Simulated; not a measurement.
# SiGeF (sextet): one geometry, many settings

Aim: run SiGeF (sextet) at one geometry under a spread of methods and options, and see what each costs and gives.

Computed with an electronic-structure code, Gaussian basis. Level: the settings change from run to run.

31 further runs of the same task are left out: 12 for a known fault of the program, 8 that didn't finish, 11 set aside as unsound or not needed.

## 1. What is computed

The geometry is a PBE0/def2-TZVP stationary point (not a proven minimum) of the parent state, kept for this charge and spin. No spin-orbit coupling is included. The filled d shell of Ge may be among the frozen orbitals whatever the setting's name suggests; the logs give the count.

3 atoms, charge 0, spin multiplicity 6.

Atoms are counted from 1 here; the program's logs count them from 0.

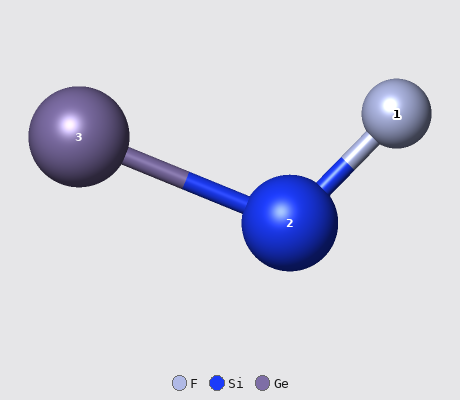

The structure; fluorine light blue, silicon blue, germanium purple; atoms are numbered from 1 in the order of the file.

## 2. NEVPT2(5,9)/cc-pVDZ

in.yaml reads:

```yaml
crystal:
  periodic: [false, false, false]
  atoms:
    - {symbol: F, position_ang: [0.000000, -0.643638, 2.239660]}
    - {symbol: Si, position_ang: [0.000000, 0.614886, 1.236912]}
    - {symbol: Ge, position_ang: [0.000000, -0.069401, -1.064004]}
basis:
  gaussian: {orbitals: cc-pVDZ}
magnetization: {spin_polarized: false, initial_magnetization: 5}
correlation: {method: sc_nevpt2, electrons: outside_noble_gas, active_space: {window: {electrons: 5, orbitals: 9}}}
output: {forces: true}
```

Launch:

```
$ dft run in.yaml --threads 1 --pin off --events-out ev --progress --plain --max-ram 2393MiB
```

Standard output:

```text
Functional definition: HF
  name "HF"
  cite "Fock, Z. Phys. 61, 126 (1930) doi:10.1007/BF01340294"
  parent pbe
  exchange = exact_x
  correlation = 0
643 factors; integrals over basis functions are off by at most 7.1e-4 eV
mean field evaluation 1: about -67035.5999 eV, gradient 2.2e1 eV
mean field evaluation 2: about -67035.6073 eV, gradient 2.2e1 eV
mean field evaluation 4: about -67037.6422 eV, gradient 2.7e0 eV
mean field evaluation 8: about -67037.7303 eV, gradient 1.4e-1 eV
mean field -67037.73123594 eV, -2463.5911831144 hartree, gradient 7.6e-6 eV, S^2 8.750000; 0 other end points of the search recorded, 0 dependent functions left out
reference -67037.73123594 eV, -2463.5911831144 hartree; 30, 25 occupied and 29, 34 virtual orbitals, 643 factors
state -67037.97035617 eV, -2463.5999706210 hartree
state -67037.97035617 eV, -2463.5999706210 hartree; corrected -67045.28145539 eV, -2463.8686485617 hartree
the calculation of the forces begins
Total energy: -67045.28145539 eV, -2463.8686485617 hartree
Atom 0 at     0.000000    -0.643638     2.239660 Å, force    -0.000000    -1.391706     1.221394 eV/Å
Atom 1 at     0.000000     0.614886     1.236912 Å, force     0.000000     1.368710    -1.091750 eV/Å
Atom 2 at     0.000000    -0.069401    -1.064004 Å, force     0.000000     0.022996    -0.129644 eV/Å
Dipole moment:    -0.000000     0.266239    -0.113033 e Å
```

It took 7.5 s on 1 thread of Arm Neoverse V2, shared host.

From the report: 66 determinants; active occupations 1.00, 1.00, 1.00, 1.00, 0.99, 0.01, 0.01, 0.00, 0.00.

## 3. BCCD(T)/cc-pVDZ

in.yaml reads:

```yaml
crystal:
  periodic: [false, false, false]
  atoms:
    - {symbol: F, position_ang: [0.000000, -0.643638, 2.239660]}
    - {symbol: Si, position_ang: [0.000000, 0.614886, 1.236912]}
    - {symbol: Ge, position_ang: [0.000000, -0.069401, -1.064004]}
basis:
  gaussian: {orbitals: cc-pVDZ}
magnetization: {spin_polarized: true, initial_magnetization: 5}
hamiltonian: {xc: {name: PBE0}}
correlation: {method: bccd_t, electrons: outside_noble_gas}
```

The command is unchanged.

Standard output:

```text
Functional definition: PBE0
  name "PBE0"
  cite "Adamo & Barone, J. Chem. Phys. 110, 6158 (1999) doi:10.1063/1.478522"
  cite "Perdew, Burke & Ernzerhof, Phys. Rev. Lett. 77, 3865 (1996) doi:10.1103/PhysRevLett.77.3865"
  parent pbe
  parameter a = 0.25
  parameter kappa = 0.804
  parameter beta = 0.06672455060314922
  exchange = (1 - a)*pbe_x(kappa = kappa, mu = beta*pi^2/3) + a*exact_x
  correlation = pbe_c(beta = beta)
643 factors; integrals over basis functions are off by at most 7.1e-4 eV
mean field evaluation 1: about -67092.5274 eV, gradient 1.4e1 eV
mean field evaluation 2: about -67092.5894 eV, gradient 1.4e1 eV
mean field evaluation 4: about -67093.5065 eV, gradient 3.3e0 eV
mean field evaluation 8: about -67093.5690 eV, gradient 6.4e-2 eV
mean field evaluation 16: about -67093.5690 eV, gradient 5.0e-5 eV
mean field -67093.56902474 eV, -2465.6431840048 hartree, gradient 3.8e-6 eV, S^2 8.752368; 0 other end points of the search recorded, 0 dependent functions left out
20 core orbitals not correlated: weight in the atoms' cores, before any rotation towards them, 0.999 or more for the frozen orbitals, at most 0.000 for the correlated occupied ones
reference -67037.16464860 eV, -2463.5703614139 hartree; 10, 5 occupied and 29, 34 virtual orbitals, 643 factors
second order -8.05516050 eV of doubles, -0.32073409 eV of singles
cycle   1  -8.21619659 eV  change    1.5e-1 eV  update   9.8e-2
cycle   2  -8.45751556 eV  change   -2.4e-1 eV  update   4.6e-2
cycle   3  -8.53077721 eV  change   -7.3e-2 eV  update   1.3e-2
cycle   4  -8.53491243 eV  change   -4.1e-3 eV  update   5.0e-3
cycle   5  -8.53437093 eV  change    5.4e-4 eV  update   2.7e-3
cycle   6  -8.53412911 eV  change    2.4e-4 eV  update   1.5e-3
cycle   7  -8.53328749 eV  change    8.4e-4 eV  update   7.3e-4
cycle   8  -8.53316972 eV  change    1.2e-4 eV  update   3.2e-4
cycle   9  -8.53324878 eV  change   -7.9e-5 eV  update   1.1e-4
cycle  10  -8.53322360 eV  change    2.5e-5 eV  update   4.3e-5
cycle  11  -8.53321445 eV  change    9.2e-6 eV  update   1.8e-5
perturbative correction -0.21667605 eV, -0.0079626981 hartree
Total energy: -67045.91453910 eV, -2463.8919139589 hartree
```

Run time: 3.8 s. Hardware: 1 thread of Arm Neoverse V2, shared host.

From the report: ⟨S²⟩ of the determinant 8.752 (pure sextet: 8.75); correlation -8.7499 eV; largest double amplitude 0.05.

## 4. NEVPT2(5,7)/cc-pVDZ

in.yaml reads:

```yaml
crystal:
  periodic: [false, false, false]
  atoms:
    - {symbol: F, position_ang: [0.000000, -0.643638, 2.239660]}
    - {symbol: Si, position_ang: [0.000000, 0.614886, 1.236912]}
    - {symbol: Ge, position_ang: [0.000000, -0.069401, -1.064004]}
basis:
  gaussian: {orbitals: cc-pVDZ}
magnetization: {spin_polarized: false, initial_magnetization: 5}
correlation: {method: sc_nevpt2, electrons: outside_noble_gas, active_space: {window: {electrons: 5, orbitals: 7}}}
accuracy: high
scf: {lower_state_search: light}
output: {forces: true}
```

The command is unchanged.

Standard output:

```text
Functional definition: HF
  name "HF"
  cite "Fock, Z. Phys. 61, 126 (1930) doi:10.1007/BF01340294"
  parent pbe
  exchange = exact_x
  correlation = 0
1158 factors; integrals over basis functions are off by at most 4.4e-9 eV
mean field evaluation 1: about -67035.5625 eV, gradient 2.2e1 eV
mean field evaluation 2: about -67035.6034 eV, gradient 2.2e1 eV
mean field evaluation 4: about -67037.6330 eV, gradient 2.7e0 eV
mean field evaluation 8: about -67037.7253 eV, gradient 3.6e-1 eV
mean field evaluation 16: about -67037.7314 eV, gradient 4.9e-7 eV
mean field -67037.73143029 eV, -2463.5911902568 hartree, gradient 1.5e-8 eV, S^2 8.750000; 0 other end points of the search recorded, 0 dependent functions left out
reference -67037.73143029 eV, -2463.5911902568 hartree; 30, 25 occupied and 29, 34 virtual orbitals, 1158 factors
state -67037.83571898 eV, -2463.5950227954 hartree
state -67037.83571898 eV, -2463.5950227954 hartree; corrected -67045.22836315 eV, -2463.8666974576 hartree
the calculation of the forces begins
Total energy: -67045.22836315 eV, -2463.8666974576 hartree
Atom 0 at     0.000000    -0.643638     2.239660 Å, force     0.000000    -1.393896     1.229357 eV/Å
Atom 1 at     0.000000     0.614886     1.236912 Å, force    -0.000000     1.367948    -1.098205 eV/Å
Atom 2 at     0.000000    -0.069401    -1.064004 Å, force    -0.000000     0.025948    -0.131152 eV/Å
Dipole moment:    -0.000000     0.262705    -0.109909 e Å
```

Wall time 9 s (1 thread of Arm Neoverse V2, shared host).

From the report: 11 determinants; active occupations 1.00, 1.00, 1.00, 1.00, 1.00, 0.00, 0.00.

## 5. CCSD/cc-pVDZ

in.yaml reads:

```yaml
crystal:
  periodic: [false, false, false]
  atoms:
    - {symbol: F, position_ang: [0.000000, -0.643638, 2.239660]}
    - {symbol: Si, position_ang: [0.000000, 0.614886, 1.236912]}
    - {symbol: Ge, position_ang: [0.000000, -0.069401, -1.064004]}
basis:
  gaussian: {orbitals: cc-pVDZ}
magnetization: {spin_polarized: true, initial_magnetization: 5}
hamiltonian: {xc: {name: PBE}}
correlation: {method: ccsd, electrons: valence, diis_vectors: 4}
scf: {lower_state_search: full}
output: {forces: true}
```

Same command.

Standard output:

```text
Functional definition: PBE
  name "PBE"
  cite "Perdew, Burke & Ernzerhof, Phys. Rev. Lett. 77, 3865 (1996) doi:10.1103/PhysRevLett.77.3865"
  parent pbe
  parameter kappa = 0.804
  parameter beta = 0.06672455060314922
  exchange = pbe_x(kappa = kappa, mu = beta*pi^2/3)
  correlation = pbe_c(beta = beta)
643 factors; integrals over basis functions are off by at most 7.1e-4 eV
mean field evaluation 1: about -67090.3633 eV, gradient 1.7e1 eV
mean field evaluation 2: about -67090.3614 eV, gradient 1.7e1 eV
mean field evaluation 4: about -67091.2050 eV, gradient 5.2e0 eV
mean field evaluation 8: about -67091.3409 eV, gradient 4.8e-2 eV
mean field evaluation 16: about -67091.3403 eV, gradient 3.8e-6 eV
mean field evaluation 32: about -67091.3414 eV, gradient 3.2e-1 eV
mean field evaluation 64: about -67067.3314 eV, gradient 6.7e1 eV
mean field evaluation 96: about -67091.3403 eV, gradient 1.4e-3 eV
mean field -67091.34033569 eV, -2465.5612811928 hartree, gradient 3.9e-6 eV, S^2 8.751713; 4 other end points of the search recorded, 0 dependent functions left out
15 core orbitals not correlated: weight in the atoms' cores, before any rotation towards them, 1.000 or more for the frozen orbitals, at most 0.000 for the correlated occupied ones
reference -67036.58808797 eV, -2463.5491732014 hartree; 15, 10 occupied and 29, 34 virtual orbitals, 643 factors
second order -8.87194641 eV of doubles, -0.82277323 eV of singles
cycle   1  -9.14626061 eV  change    5.1e-1 eV  update   1.1e-1
cycle   2  -9.48817618 eV  change   -3.4e-1 eV  update   5.8e-2
cycle   3  -9.57571143 eV  change   -8.8e-2 eV  update   1.3e-2
cycle   4  -9.58634947 eV  change   -1.1e-2 eV  update   7.6e-3
cycle   5  -9.58812892 eV  change   -1.8e-3 eV  update   3.8e-3
cycle   6  -9.58890807 eV  change   -7.8e-4 eV  update   1.7e-3
cycle   7  -9.58773889 eV  change    1.2e-3 eV  update   6.5e-4
cycle   8  -9.58817509 eV  change   -4.4e-4 eV  update   3.1e-4
cycle   9  -9.58814879 eV  change    2.6e-5 eV  update   1.3e-4
cycle  10  -9.58824974 eV  change   -1.0e-4 eV  update   6.2e-5
cycle  11  -9.58827440 eV  change   -2.5e-5 eV  update   3.1e-5
cycle  12  -9.58827865 eV  change   -4.2e-6 eV  update   1.7e-5
cycle  13  -9.58829106 eV  change   -1.2e-5 eV  update   1.0e-5
cycle  14  -9.58828696 eV  change    4.1e-6 eV  update   4.5e-6
cycle  15  -9.58829122 eV  change   -4.3e-6 eV  update   2.9e-6
cycle  16  -9.58829116 eV  change    6.3e-8 eV  update   1.5e-6
the calculation of the forces begins
Total energy: -67046.17637913 eV, -2463.9015364024 hartree
Atom 0 at     0.000000    -0.643638     2.239660 Å, force    -0.000000    -1.433482     1.260185 eV/Å
Atom 1 at     0.000000     0.614886     1.236912 Å, force     0.000000     1.436394    -1.033302 eV/Å
Atom 2 at     0.000000    -0.069401    -1.064004 Å, force     0.000000    -0.002911    -0.226883 eV/Å
Dipole moment:    -0.000000     0.270784    -0.108486 e Å
```

It took 14 s on 1 thread of Arm Neoverse V2, shared host.

From the report: ⟨S²⟩ of the determinant 8.752 (pure sextet: 8.75); correlation -9.5883 eV; T1 0.025; largest double amplitude 0.06. The orbitals are Kohn-Sham ones, so correlation energy and T1 don't compare with those on Hartree-Fock orbitals.

## 6. The runs in one table

| level | correlated | functions | energy (eV) | time |
| --- | --- | --- | --- | --- |
| NEVPT2(5,9)/cc-pVDZ | outside noble gas | 59 | -67045.2815 | 7.5 s |
| BCCD(T)/cc-pVDZ (on PBE0 orbitals) | outside noble gas | 59 | -67045.9145 | 3.8 s |
| NEVPT2(5,7)/cc-pVDZ | outside noble gas | 59 | -67045.2284 | 9 s |
| CCSD/cc-pVDZ (on PBE orbitals) | valence | 59 | -67046.1764 | 14 s |

## 7. Results

| quantity | value |
| --- | --- |
| runs | 4 |
| quickest | BCCD(T)/cc-pVDZ (on PBE0 orbitals), 3.8 s |
| slowest | CCSD/cc-pVDZ (on PBE orbitals), 14 s |

What this shows: Total energies in different bases, with other cores or another treatment of relativity can't be set against each other. CCSD/cc-pVDZ (on PBE orbitals) took 4 times as long as BCCD(T)/cc-pVDZ (on PBE0 orbitals); the jobs differ in more than the method.
